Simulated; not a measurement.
# TlBr: why a crystal expands when it is heated

TlBr (space group Fm3̄m, No. 225). Phonons at six volumes (LDA) give the vibrational free energy that is added to the static energy. Triangles mark the minima; the curves are shifted so that they don't overlap.

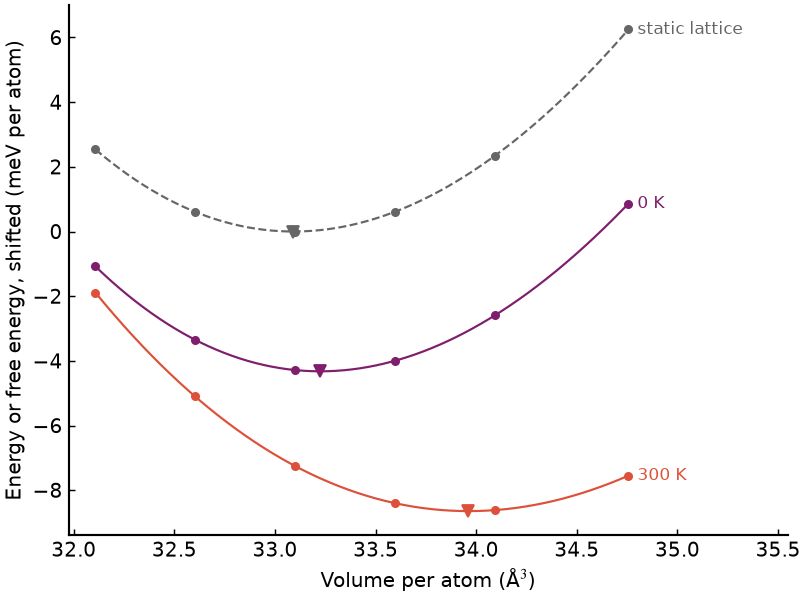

Zero-point vibrations alone move the best volume from 33.09 to 33.22 Å³ per atom, by 0.40 %. At 300 K the minimum lies at 33.96 Å³, 2.2 % above that at 0 K. Where phonons soften on expansion, a larger volume gains entropy, and with temperature that outweighs the elastic cost.

This is not the usual form of TlBr, which has the space group Pm3̄m.

Unless a measurement is named, the values are calculated.

Run time: 3.3 min on 2 threads of Arm Neoverse V1, shared host (DFPT phonons, LDA, TlBr, 2 atoms, k-mesh 8×8×8, cutoff 420 eV, q-mesh 4×4×4).
